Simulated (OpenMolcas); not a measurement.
## Run report: Ru⁶⁺, multiconfigurational calculation

Ru⁶⁺. Computed at this level: state-averaged SS-CASPT2, IPEA shift 0.35, real shift 0.3 hartree, closed shells 4s 4p correlated, active space 2 electrons in the shell 4d, basis ANO-RCC-VDZ, DKH3 scalar Hamiltonian, spin-orbit coupling by RASSI with atomic mean-field integrals (OpenMolcas).

## Input file
```
&GATEWAY
Coord
1

Ru 0.0 0.0 0.0
Basis=ANO-RCC-VDZ
Group=XYZ
NoMove
AngMom=0.0 0.0 0.0
AMFI
&SEWARD
Relativistic=R03O02
&RASSCF
FileOrb=start.orb
Symmetry=1
Spin=3
nActEl=2 0 0
Inactive=9 9
Ras2=5 0
CIRoot=10 10 1
SDav=10
CIMx=300
Iter=120 100
PrWF=0.3
OrbListing=Nothing
MaxOrb=0
Atom
>>> COPY $Project.JobIph JOB001
&RASSCF
FileOrb=start.orb
Symmetry=1
Spin=1
nActEl=2 0 0
Inactive=9 9
Ras2=5 0
CIRoot=15 15 1
SDav=15
CIMx=300
Iter=120 100
PrWF=0.3
OrbListing=Nothing
MaxOrb=0
Atom
CIOnly
>>> COPY $Project.JobIph JOB002
&RASSI
NrOfJobIphs=2 10 15
1 2 3 4 5 6 7 8 9 10
1 2 3 4 5 6 7 8 9 10 11 12 13 14 15
IphNames
JOB001
JOB002
EJob
SpinOrbit
DIPRint=1.0
SOCoupling=1000.0
Subsets=2
MEES
Property=10
'ANGMOM' 1 'ANGMOM' 2 'ANGMOM' 3 'MLTPL  1' 1 'MLTPL  1' 2 'MLTPL  1' 3
'AMFI' 1 'AMFI' 2 'AMFI' 3 'MLTPL  2' 6
SOProperty=3
'ANGMOM' 1 'ANGMOM' 2 'ANGMOM' 3
>>> COPY JOB001 $Project.JobIph
&CASPT2
Multistate=10 1 2 3 4 5 6 7 8 9 10
Frozen=8 6
IPEA=0.35
Shift=0.3
MaxIter=60
WThr=0.0 0.3 0.05
PrWF=0.5
NoMix
>>> COPY JOB002 $Project.JobIph
&CASPT2
Multistate=15 1 2 3 4 5 6 7 8 9 10 11 12 13 14 15
Frozen=8 6
IPEA=0.35
Shift=0.3
MaxIter=60
WThr=0.0 0.3 0.05
PrWF=0.5
NoMix
```

The file start.orb holds starting orbitals from an earlier step. A driver script formed the levels outside the program, from RASSI's spin-orbit matrix and the CASPT2 energies (for multi-state variants, the effective Hamiltonian), averaged over the components of each term or state. The log and the time are those of the CASPT2 step.

Run as:
```bash
OMP_NUM_THREADS=1 MOLCAS_MEM=2252 MOLCAS_PROJECT=a pymolcas a.inp > a.log  # once for each step of the input, in one work folder
```

## The program's output (extracts)
```
--- CASPT2 ---
Orbital specifications:
      -----------------------

      Symmetry species                           1   2
                                                ag  au
      Frozen orbitals                            8   6
      Inactive orbitals                          1   3
      Active orbitals                            5   0
      Secondary orbitals                         7   6
      Deleted orbitals                           0   0
      Number of basis functions                 21  15
Type of calculation                        MS-CASPT2
      Fock operator                              state-specific
      IPEA shift                                 0.35
      Real shift                                 0.30
      Imaginary shift                            0.00
      The input orbitals will be transformed to quasi-canonical
Reference energy:       -4519.7114657634
      E2 (Non-variational):      -0.0869629868
      Shift correction:          -0.0044807719
      E2 (Variational):          -0.0914437587
      Total energy:           -4519.8029095221
      Residual norm:              0.0000000502
      Reference weight:           0.98528
      Contributions to the CASPT2 correlation energy
      Active & Virtual Only:         -0.0001921343
      One Inactive Excited:          -0.0056158620
      Two Inactive Excited:          -0.0811549905
Reference energy:       -4519.7114657634
      E2 (Non-variational):      -0.0869547394
      Shift correction:          -0.0044798387
      E2 (Variational):          -0.0914345781
      Total energy:           -4519.8029003414
      Residual norm:              0.0000000503
      Reference weight:           0.98529
      Contributions to the CASPT2 correlation energy
      Active & Virtual Only:         -0.0001920563
      One Inactive Excited:          -0.0056121749
      Two Inactive Excited:          -0.0811505082
::    CASPT2 Root  1     Total energy:  -4519.80290952
::    CASPT2 Root  2     Total energy:  -4519.80290034
::    CASPT2 Root  3     Total energy:  -4519.80317815
::    CASPT2 Root  4     Total energy:  -4519.80294513
::    CASPT2 Root  5     Total energy:  -4519.80257782
::    CASPT2 Root  6     Total energy:  -4519.80306090
::    CASPT2 Root  7     Total energy:  -4519.80304822
::    CASPT2 Root  8     Total energy:  -4519.74257029
::    CASPT2 Root  9     Total energy:  -4519.74257028
::    CASPT2 Root 10     Total energy:  -4519.74257028
::    MS-CASPT2 Root  1     Total energy:  -4519.80326154
::    MS-CASPT2 Root  2     Total energy:  -4519.80310334
::    MS-CASPT2 Root  3     Total energy:  -4519.80303673
::    MS-CASPT2 Root  4     Total energy:  -4519.80294385
::    MS-CASPT2 Root  5     Total energy:  -4519.80290032
::    MS-CASPT2 Root  6     Total energy:  -4519.80281499
::    MS-CASPT2 Root  7     Total energy:  -4519.80256069
::    MS-CASPT2 Root  8     Total energy:  -4519.74257018
::    MS-CASPT2 Root  9     Total energy:  -4519.74256997
::    MS-CASPT2 Root 10     Total energy:  -4519.74256932
--- CASPT2 ---
Orbital specifications:
      -----------------------

      Symmetry species                           1   2
                                                ag  au
      Frozen orbitals                            8   6
      Inactive orbitals                          1   3
      Active orbitals                            5   0
      Secondary orbitals                         7   6
      Deleted orbitals                           0   0
      Number of basis functions                 21  15
Type of calculation                        MS-CASPT2
      Fock operator                              state-specific
      IPEA shift                                 0.35
      Real shift                                 0.30
      Imaginary shift                            0.00
      The input orbitals will be transformed to quasi-canonical
Reference energy:       -4519.6492206149
      E2 (Non-variational):      -0.0966490262
      Shift correction:          -0.0051506554
      E2 (Variational):          -0.1017996816
      Total energy:           -4519.7510202966
      Residual norm:              0.0000000919
      Reference weight:           0.98312
      Contributions to the CASPT2 correlation energy
      Active & Virtual Only:         -0.0009151542
      One Inactive Excited:          -0.0087076504
      Two Inactive Excited:          -0.0870262215
Reference energy:       -4519.6492206149
      E2 (Non-variational):      -0.0966367445
      Shift correction:          -0.0051494369
      E2 (Variational):          -0.1017861814
      Total energy:           -4519.7510067963
      Residual norm:              0.0000000928
      Reference weight:           0.98312
      Contributions to the CASPT2 correlation energy
      Active & Virtual Only:         -0.0009151595
      One Inactive Excited:          -0.0087082898
      Two Inactive Excited:          -0.0870132952
::    CASPT2 Root  1     Total energy:  -4519.75102030
::    CASPT2 Root  2     Total energy:  -4519.75100680
::    CASPT2 Root  3     Total energy:  -4519.75101691
::    CASPT2 Root  4     Total energy:  -4519.75101985
::    CASPT2 Root  5     Total energy:  -4519.75094883
::    CASPT2 Root  6     Total energy:  -4519.70939664
::    CASPT2 Root  7     Total energy:  -4519.70936565
::    CASPT2 Root  8     Total energy:  -4519.70916284
::    CASPT2 Root  9     Total energy:  -4519.70924361
::    CASPT2 Root 10     Total energy:  -4519.70942530
::    CASPT2 Root 11     Total energy:  -4519.70938908
::    CASPT2 Root 12     Total energy:  -4519.70911625
::    CASPT2 Root 13     Total energy:  -4519.70931456
::    CASPT2 Root 14     Total energy:  -4519.70919416
::    CASPT2 Root 15     Total energy:  -4519.59804814
::    MS-CASPT2 Root  1     Total energy:  -4519.75104587
::    MS-CASPT2 Root  2     Total energy:  -4519.75103499
::    MS-CASPT2 Root  3     Total energy:  -4519.75100616
::    MS-CASPT2 Root  4     Total energy:  -4519.75099797
::    MS-CASPT2 Root  5     Total energy:  -4519.75094620
::    MS-CASPT2 Root  6     Total energy:  -4519.70999137
::    MS-CASPT2 Root  7     Total energy:  -4519.70977342
::    MS-CASPT2 Root  8     Total energy:  -4519.70963387
::    MS-CASPT2 Root  9     Total energy:  -4519.70941993
::    MS-CASPT2 Root 10     Total energy:  -4519.70935838
::    MS-CASPT2 Root 11     Total energy:  -4519.70916504
::    MS-CASPT2 Root 12     Total energy:  -4519.70891763
::    MS-CASPT2 Root 13     Total energy:  -4519.70876993
::    MS-CASPT2 Root 14     Total energy:  -4519.70856098
::    MS-CASPT2 Root 15     Total energy:  -4519.59804719
```

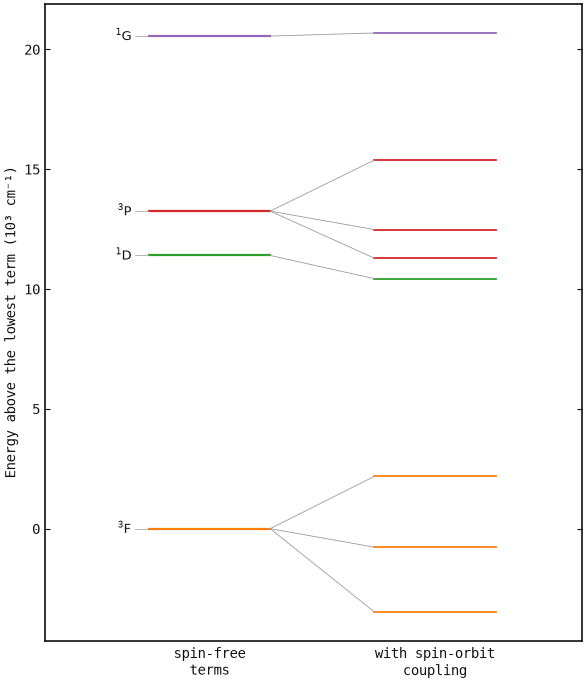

Terms of Ru VII (Ru⁶⁺) without and with spin-orbit coupling; the J values are left off. ³F (at 0) splits over 5,650 cm⁻¹ into J = 2, 3, 4 from the bottom up (normal); ¹D (at 11,400 cm⁻¹) gives the one level J = 2; ³P (at 13,300 cm⁻¹) splits over 4,090 cm⁻¹ into J = 0, 1, 2 from the bottom up (normal); ¹G (at 20,600 cm⁻¹) gives the one level J = 4. The ground level lies 3,470 cm⁻¹ below the lowest term.

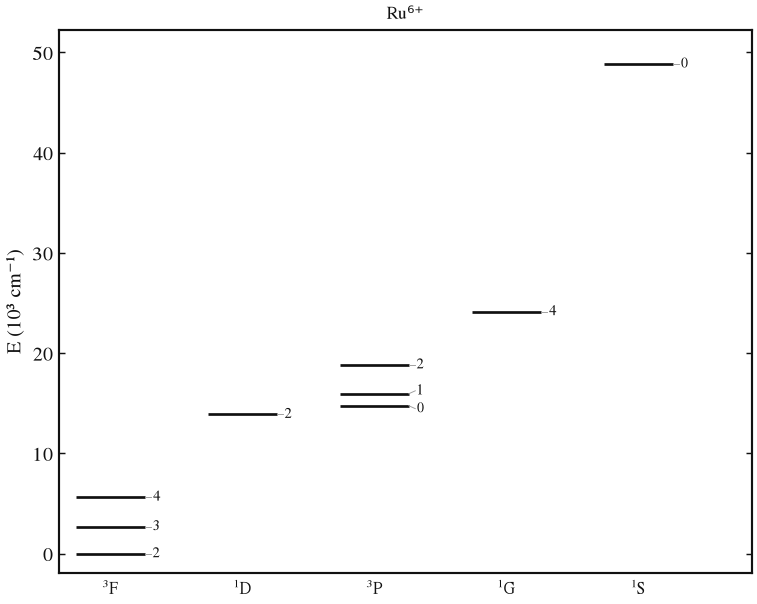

Level diagram of Ru⁶⁺ (ruthenium, Z = 44). The lowest level is 4d² ³F₂. The first excited level, 4d² ³F₃, lies at 2,700 cm⁻¹. The ground term spreads over 5,650 cm⁻¹ in the order J = 2, 3, 4, a normal multiplet. All levels drawn have even parity, so no electric dipole line joins them. The leading LS term holds 93 % of a level on average, 97 % of the ground level. The ground level has g = 0.675. Spin-orbit coupling puts the ground level 3,470 cm⁻¹ below the lowest spin-free term.

| Configuration | Level | E (cm⁻¹) | Landé g |
| --- | --- | --- | --- |
| 4d² | ³F₂ | 0 | 0.675 |
| 4d² | ³F₃ | 2,699 | 1.084 |
| 4d² | ³F₄ | 5,648 | 1.249 |
| 4d² | ¹D₂ | 13,900 | 1.129 |
| 4d² | ³P₀ | 14,760 | – |
| 4d² | ³P₁ | 15,950 | 1.501 |
| 4d² | ³P₂ | 18,840 | 1.363 |
| 4d² | ¹G₄ | 24,150 | 1.002 |
| 4d² | ¹S₀ | 48,860 | – |

## Results in brief

| quantity | value |
| --- | --- |
| outcome | converged |
| lowest level | 4d² ³F₂ |
| first excited level | 4d² ³F₃, 2,699 cm⁻¹ |
| energy of the lowest spin-free term | −4519.80295 hartree |
| energy of the lowest spin-orbit level | −4519.81875 hartree |
| CASPT2 correlation energy | −0.0915 hartree |
| largest spread among components of a term | 131.8 cm⁻¹ |
| lowest reference weight | 0.979 |
| hardware | 1 CPU thread, shared host |
| wall time | 1.5 s |

## Remarks

The components of ³F, which symmetry makes degenerate, are split by 132 cm⁻¹ in CASPT2, and those of 1 more by over 50 cm⁻¹. This is an artefact; the levels of such states rest on averages and are uncertain by about as much. The run is of multi-state type; this report uses its single-state energies. Limits: small basis contracted for the neutral atom, rough for a high charge; only configurations of the active space are included.
